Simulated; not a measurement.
# AlNH3 (quartet): from Hartree-Fock to the top rungs at distance Al1–H4 along a hydrogen transfer = 1.702 Å, cc-pVDZ, part 2 of 2

Gaussian basis; cc-pVDZ, core rule «outside noble gas», up to 6 orbitals frozen. The steps go on from the part before.

**7. CCSDT(Q) on ROHF**

Input file in.yaml:

```yaml
crystal:
  periodic: [false, false, false]
  atoms:
    - {symbol: Al, position_ang: [-0.967266, 0.000000, 0.000000]}
    - {symbol: H, position_ang: [-1.760190, 1.373384, 0.000000]}
    - {symbol: H, position_ang: [-1.760190, -1.373384, 0.000000]}
    - {symbol: H, position_ang: [0.734734, 0.000000, 0.000000]}
    - {symbol: N, position_ang: [2.063734, 0.000000, 0.000000]}
basis:
  gaussian: {orbitals: cc-pVDZ}
magnetization: {spin_polarized: false, initial_magnetization: 3}
correlation: {method: ccsdt_q, electrons: outside_noble_gas}
```

Launch:

```console
$ dft run in.yaml --threads 1 --pin off --events-out ev --progress --plain --max-ram 2393MiB
```

What it wrote:

```text
Functional definition: HF
  name "HF"
  cite "Fock, Z. Phys. 61, 126 (1930) doi:10.1007/BF01340294"
  parent pbe
  exchange = exact_x
  correlation = 0
857 factors; integrals over basis functions are off by at most 2.3e-7 eV
mean field evaluation 1: about -8106.4850 eV, gradient 1.0e1 eV
mean field evaluation 2: about -8106.5072 eV, gradient 1.0e1 eV
mean field evaluation 4: about -8107.6188 eV, gradient 2.6e0 eV
mean field evaluation 8: about -8107.7576 eV, gradient 8.4e-1 eV
mean field evaluation 16: about -8107.7802 eV, gradient 1.4e-6 eV
mean field evaluation 32: about -8104.9507 eV, gradient 2.2e-1 eV
mean field evaluation 64: about -8104.9512 eV, gradient 5.6e-4 eV
mean field evaluation 96: about -8107.7802 eV, gradient 3.4e-3 eV
mean field evaluation 128: about -8102.6350 eV, gradient 7.0e-3 eV
mean field -8107.78020326 eV, -297.9554268192 hartree, gradient 1.9e-6 eV, S^2 3.750000; 3 other end points of the search recorded, 0 dependent functions left out
determinant -8107.78020326 eV, -297.9554268192 hartree, with singles and doubles -8113.68078365 eV, -298.1722691489 hartree
determinant -8104.95116087 eV, -297.8514614288 hartree, with singles and doubles -8111.43042844 eV, -298.0895701203 hartree
6 core orbitals not correlated: weight in the atoms' cores, before any rotation towards them, 1.000 or more for the frozen orbitals, at most 0.000 for the correlated occupied ones
reference -8107.78020326 eV, -297.9554268192 hartree; 7, 4 occupied and 34, 37 virtual orbitals, 857 factors
second order -4.59823306 eV of doubles, -0.16040362 eV of singles
cycle   1  -5.56721665 eV  change   -8.0e-1 eV  update   7.4e-2
cycle   2  -5.96886682 eV  change   -4.0e-1 eV  update   3.3e-2
cycle   3  -6.01556561 eV  change   -4.7e-2 eV  update   1.7e-2
cycle   4  -6.02495182 eV  change   -9.4e-3 eV  update   9.4e-3
cycle   5  -6.02503152 eV  change   -8.0e-5 eV  update   3.9e-3
cycle   6  -6.02443043 eV  change    6.0e-4 eV  update   2.0e-3
cycle   7  -6.02460538 eV  change   -1.7e-4 eV  update   9.1e-4
cycle   8  -6.02509192 eV  change   -4.9e-4 eV  update   4.2e-4
cycle   9  -6.02521891 eV  change   -1.3e-4 eV  update   2.1e-4
cycle  10  -6.02515208 eV  change    6.7e-5 eV  update   1.2e-4
cycle  11  -6.02514650 eV  change    5.6e-6 eV  update   5.8e-5
cycle  12  -6.02517568 eV  change   -2.9e-5 eV  update   2.5e-5
cycle  13  -6.02519373 eV  change   -1.8e-5 eV  update   1.4e-5
cycle  14  -6.02520801 eV  change   -1.4e-5 eV  update   6.9e-6
cycle  15  -6.02521102 eV  change   -3.0e-6 eV  update   3.6e-6
cycle  16  -6.02521044 eV  change    5.8e-7 eV  update   2.1e-6
cycle  17  -6.02520976 eV  change    6.8e-7 eV  update   1.1e-6
perturbative correction -0.00538121 eV, -0.0001977558 hartree
Total energy: -8113.81079423 eV, -298.1770469496 hartree
```

Run time: 40 s. Hardware: 1 thread of Arm Neoverse V1, shared host; peak memory 0.6 GiB.

From the report: correlation -6.0306 eV; T1 0.033; largest double amplitude 0.04.

**8. CCSDT(Q) on UHF**

in.yaml, as its differences from that of step 7:

```diff
@@ -10,3 +10,3 @@
   gaussian: {orbitals: cc-pVDZ}
-magnetization: {spin_polarized: false, initial_magnetization: 3}
+magnetization: {spin_polarized: true, initial_magnetization: 3}
 correlation: {method: ccsdt_q, electrons: outside_noble_gas}
```

Same command.

What it wrote:

```text
Functional definition: HF
  name "HF"
  cite "Fock, Z. Phys. 61, 126 (1930) doi:10.1007/BF01340294"
  parent pbe
  exchange = exact_x
  correlation = 0
857 factors; integrals over basis functions are off by at most 2.3e-7 eV
mean field evaluation 1: about -8106.9992 eV, gradient 8.7e0 eV
mean field evaluation 2: about -8107.0279 eV, gradient 8.8e0 eV
mean field evaluation 4: about -8108.0534 eV, gradient 1.3e0 eV
mean field evaluation 8: about -8108.0942 eV, gradient 1.1e-1 eV
mean field evaluation 16: about -8107.8315 eV, gradient 3.4e0 eV
mean field evaluation 32: about -8105.4551 eV, gradient 5.7e-2 eV
mean field -8108.09460937 eV, -297.9669810306 hartree, gradient 9.5e-6 eV, S^2 3.790441; 1 other end points of the search recorded, 0 dependent functions left out
determinant -8108.09460937 eV, -297.9669810306 hartree, with singles and doubles -8113.68651503 eV, -298.1724797731 hartree
determinant -8105.45530864 eV, -297.8699885178 hartree, with singles and doubles -8111.42657840 eV, -298.0894286339 hartree
6 core orbitals not correlated: weight in the atoms' cores, before any rotation towards them, 1.000 or more for the frozen orbitals, at most 0.000 for the correlated occupied ones
reference -8108.09460937 eV, -297.9669810306 hartree; 7, 4 occupied and 34, 37 virtual orbitals, 857 factors
second order -4.45284308 eV of doubles, -0.00000000 eV of singles
cycle   1  -5.25226327 eV  change   -8.0e-1 eV  update   7.0e-2
cycle   2  -5.64857353 eV  change   -4.0e-1 eV  update   3.1e-2
cycle   3  -5.69751802 eV  change   -4.9e-2 eV  update   1.4e-2
cycle   4  -5.70853015 eV  change   -1.1e-2 eV  update   7.8e-3
cycle   5  -5.71053404 eV  change   -2.0e-3 eV  update   3.8e-3
cycle   6  -5.71151078 eV  change   -9.8e-4 eV  update   2.2e-3
cycle   7  -5.71220875 eV  change   -7.0e-4 eV  update   9.9e-4
cycle   8  -5.71274462 eV  change   -5.4e-4 eV  update   4.4e-4
cycle   9  -5.71280931 eV  change   -6.5e-5 eV  update   2.0e-4
cycle  10  -5.71269619 eV  change    1.1e-4 eV  update   1.1e-4
cycle  11  -5.71266555 eV  change    3.1e-5 eV  update   5.8e-5
cycle  12  -5.71269030 eV  change   -2.5e-5 eV  update   2.9e-5
cycle  13  -5.71271472 eV  change   -2.4e-5 eV  update   1.8e-5
cycle  14  -5.71273015 eV  change   -1.5e-5 eV  update   8.9e-6
cycle  15  -5.71273177 eV  change   -1.6e-6 eV  update   4.2e-6
cycle  16  -5.71273069 eV  change    1.1e-6 eV  update   2.4e-6
cycle  17  -5.71273009 eV  change    6.0e-7 eV  update   1.1e-6
perturbative correction -0.00511695 eV, -0.0001880445 hartree
Total energy: -8113.81245642 eV, -298.1771080337 hartree
```

It took 34 s on 1 thread of Arm Neoverse V1, shared host; peak memory 0.47 GiB.

From the report: ⟨S²⟩ of the determinant 3.790 (pure quartet: 3.75); correlation -5.7178 eV; T1 0.018; largest double amplitude 0.04.

**9. CASSCF and MRCISD+Q, 5 electrons in 5 orbitals**

in.yaml, as its differences from that of step 8:

```diff
@@ -10,3 +10,3 @@
   gaussian: {orbitals: cc-pVDZ}
-magnetization: {spin_polarized: true, initial_magnetization: 3}
-correlation: {method: ccsdt_q, electrons: outside_noble_gas}
+magnetization: {spin_polarized: false, initial_magnetization: 3}
+correlation: {method: fic_mrcisd_q, electrons: outside_noble_gas, active_space: {window: {electrons: 5, orbitals: 5}}}
```

Same command.

What it wrote:

```text
Functional definition: HF
  name "HF"
  cite "Fock, Z. Phys. 61, 126 (1930) doi:10.1007/BF01340294"
  parent pbe
  exchange = exact_x
  correlation = 0
446 factors; integrals over basis functions are off by at most 1.4e-3 eV
mean field evaluation 1: about -8106.4851 eV, gradient 1.0e1 eV
mean field evaluation 2: about -8106.5072 eV, gradient 1.0e1 eV
mean field evaluation 4: about -8107.6188 eV, gradient 2.6e0 eV
mean field evaluation 8: about -8107.7575 eV, gradient 8.4e-1 eV
mean field evaluation 16: about -8107.7801 eV, gradient 1.4e-6 eV
mean field evaluation 32: about -8107.3013 eV, gradient 6.7e0 eV
mean field -8107.78014994 eV, -297.9554248596 hartree, gradient 1.9e-6 eV, S^2 3.750000; 3 other end points of the search recorded, 0 dependent functions left out
reference -8107.78014994 eV, -297.9554248596 hartree; 13, 10 occupied and 34, 37 virtual orbitals, 446 factors
state -8108.45399716 eV, -297.9801882883 hartree
contracted CI cycle   1: correlation 0.00000000 eV, 0.0000000000 hartree, residual 1.91e1 eV
contracted CI cycle   2: correlation -4.79277883 eV, -0.1761313734 hartree, residual 2.75e0 eV
contracted CI cycle   3: correlation -4.91379719 eV, -0.1805787160 hartree, residual 6.95e-1 eV
contracted CI cycle   4: correlation -4.92274375 eV, -0.1809074960 hartree, residual 2.11e-1 eV
contracted CI cycle   5: correlation -4.92355920 eV, -0.1809374632 hartree, residual 7.12e-2 eV
contracted CI cycle   6: correlation -4.92364852 eV, -0.1809407458 hartree, residual 2.25e-2 eV
contracted CI cycle   7: correlation -4.92365805 eV, -0.1809410960 hartree, residual 7.51e-3 eV
contracted CI cycle   8: correlation -4.92365902 eV, -0.1809411315 hartree, residual 2.62e-3 eV
contracted CI cycle   9: correlation -4.92365913 eV, -0.1809411356 hartree, residual 8.27e-4 eV
state -8108.45399716 eV, -297.9801882883 hartree; corrected -8113.79164438 eV, -298.1763432055 hartree
Total energy: -8113.79164438 eV, -298.1763432055 hartree
```

Wall time 2 s (1 thread of Arm Neoverse V1, shared host).

From the report: 11 determinants; active occupations 1.96, 1.00, 1.00, 1.00, 0.03.

**10. CASSCF and NEVPT2, 5 electrons in 5 orbitals**

in.yaml, as its differences from that of step 9:

```diff
@@ -11,2 +11,2 @@
 magnetization: {spin_polarized: false, initial_magnetization: 3}
-correlation: {method: fic_mrcisd_q, electrons: outside_noble_gas, active_space: {window: {electrons: 5, orbitals: 5}}}
+correlation: {method: sc_nevpt2, electrons: outside_noble_gas, active_space: {window: {electrons: 5, orbitals: 5}}}
```

Launched as before.

What it wrote:

```text
Functional definition: HF
  name "HF"
  cite "Fock, Z. Phys. 61, 126 (1930) doi:10.1007/BF01340294"
  parent pbe
  exchange = exact_x
  correlation = 0
446 factors; integrals over basis functions are off by at most 1.4e-3 eV
mean field evaluation 1: about -8106.4851 eV, gradient 1.0e1 eV
mean field evaluation 2: about -8106.5072 eV, gradient 1.0e1 eV
mean field evaluation 4: about -8107.6188 eV, gradient 2.6e0 eV
mean field evaluation 8: about -8107.7575 eV, gradient 8.4e-1 eV
mean field evaluation 16: about -8107.7801 eV, gradient 1.4e-6 eV
mean field evaluation 32: about -8107.3013 eV, gradient 6.7e0 eV
mean field -8107.78014994 eV, -297.9554248596 hartree, gradient 1.9e-6 eV, S^2 3.750000; 3 other end points of the search recorded, 0 dependent functions left out
reference -8107.78014994 eV, -297.9554248596 hartree; 13, 10 occupied and 34, 37 virtual orbitals, 446 factors
state -8108.45399716 eV, -297.9801882883 hartree
state -8108.45399716 eV, -297.9801882883 hartree; corrected -8112.63022970 eV, -298.1336620033 hartree
Total energy: -8112.63022970 eV, -298.1336620033 hartree
```

Wall time 1.4 s (1 thread of Arm Neoverse V1, shared host).

From the report: 11 determinants; active occupations 1.96, 1.00, 1.00, 1.00, 0.03.

**11. The ladder**

The yardstick is UCCSDT(Q), where the cluster series has nearly closed. Rows without a time come out of other runs: HF, MP2 and CCSD of CCSD(T), CCSDT of CCSDT(Q), CASSCF and MRCISD of the multireference runs. The times of RCCSD(T), UCCSD(T) include forces.

Differences are taken before rounding.

```
       method  energy from the lowest RHF (kJ/mol)  from UCCSDT(Q) (kJ/mol)   time
          RHF                                  0.0                   +582.0       
          UHF                                -30.3                   +551.7       
         RMP2                               -459.1                   +122.9       
         UMP2                               -460.0                   +122.1       
         CISD                               -531.6                    +50.4   15 s
        RCCSD                               -569.4                    +12.7       
        UCCSD                               -569.9                    +12.1       
     RCCSD(T)                               -578.9                     +3.1  4.7 s
     UCCSD(T)                               -579.1                     +3.0  4.2 s
      BCCD(T)                               -579.0                     +3.1  2.5 s
       RCCSDT                               -581.3                     +0.7       
       UCCSDT                               -581.5                     +0.5       
    RCCSDT(Q)                               -581.9                     +0.2   40 s
    UCCSDT(Q)                               -582.0                        0   34 s
  CASSCF pair                                -65.0                   +517.0       
  NEVPT2 pair                               -468.0                   +114.1  1.4 s
  MRCISD pair                               -540.1                    +42.0       
MRCISD+Q pair                               -580.0                     +2.0    2 s
```

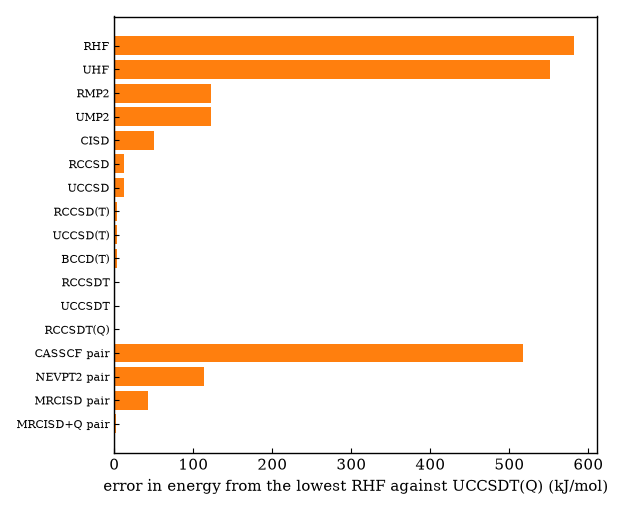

Deviations from UCCSDT(Q), method by method.

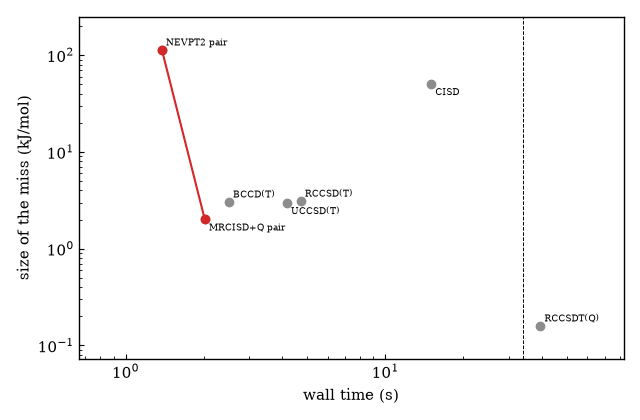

Accuracy for the time spent; red marks the levels that beat every quicker one drawn (of those quicker than the yardstick), and the dashed line is the time of UCCSDT(Q). Times are from a shared host.

**12. Results**

This closing draws on all 2 parts.

```
                         quantity                                                                  value
   UCCSDT(Q) below the RHF energy                                                             -6.0323 eV
              RMP2 from UCCSDT(Q)                                                          +122.9 kJ/mol
              UMP2 from UCCSDT(Q)                                                          +122.1 kJ/mol
             RCCSD from UCCSDT(Q)                                                           +12.7 kJ/mol
          RCCSD(T) from UCCSDT(Q)                                                            +3.1 kJ/mol
          UCCSD(T) from UCCSDT(Q)                                                            +3.0 kJ/mol
         RCCSDT(Q) from UCCSDT(Q)                                                            +0.2 kJ/mol
       NEVPT2 pair from UCCSDT(Q)                                                          +114.1 kJ/mol
     MRCISD+Q pair from UCCSDT(Q)                                                            +2.0 kJ/mol
levels within 1 kcal/mol (43 meV)  RCCSD(T), UCCSD(T), BCCD(T), RCCSDT, UCCSDT, RCCSDT(Q), MRCISD+Q pair
                    T1 diagnostic                                                                  0.032
```

RCCSD(T) misses by +3.1 kJ/mol, 0.5 % of the correlation energy. Of the multireference levels listed MRCISD+Q pair comes nearest in total energy (+2.0 kJ/mol), which doesn't show that its space is the better one. These misses are within one basis, not against nature; the frozen cores of restricted and unrestricted runs differ, which can shift their rows.

MRCISD+Q pair reaches 2.0 kJ/mol from the reference in 2 s, where UCCSDT(Q) took 34 s; the quickest level in the cost chart, NEVPT2 pair, takes 1.4 s and misses by 114.1 kJ/mol.
